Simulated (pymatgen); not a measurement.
# TiZnO₃ seen with X-rays and with neutrons

TiZnO₃ (space group R3c, No. 161); a = 5.142 Å and c = 13.952 Å (computed by DFT). The two patterns below are simulations from the same structure, for Cu Kα₁ radiation (1.5406 Å) and neutrons of 1.909 Å (without magnetic scattering). The axis d doesn’t depend on the wavelength, so lines of the same planes stand at the same place.

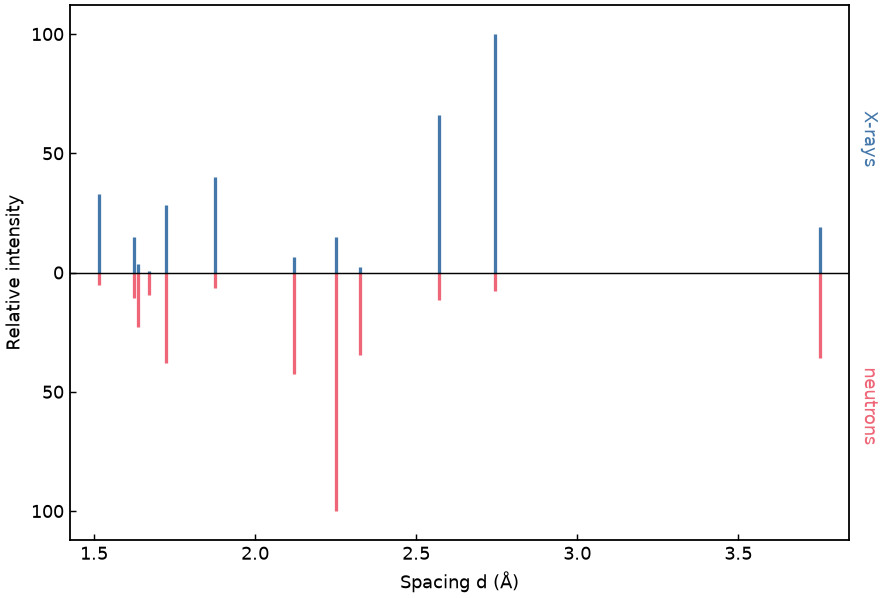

In the range that both cover, (104) (d = 2.746 Å) is the strongest line with X-rays and (113) (d = 2.250 Å) with neutrons. (113) goes from 15 % with X-rays to 100 % with neutrons. (104) goes from 100 % with X-rays to 8 % with neutrons. X-rays scatter from electrons, so Zn with 30 of them outweighs O with 8, and the atoms' scattering falls off towards small d. Neutrons scatter from nuclei, without such a fall-off, and with scattering lengths that have nothing to do with the number of electrons: 5.7 fm for Zn, −3.4 fm for Ti and 5.8 fm for O. The negative sign of Ti means a phase opposite to that of the other nuclei. Both patterns are scaled to their strongest line in the range shown; lines under about 0.5 % are missing. The run says nothing on whether this crystal structure is the stable one.

What the underlying runs cost (pymatgen, TiZnO3), all on 1 thread of Arm Neoverse V2, shared host:

| run | wall time |
| --- | --- |
| X-ray powder pattern | 1.2 s |
| neutron powder pattern | 1.2 s |
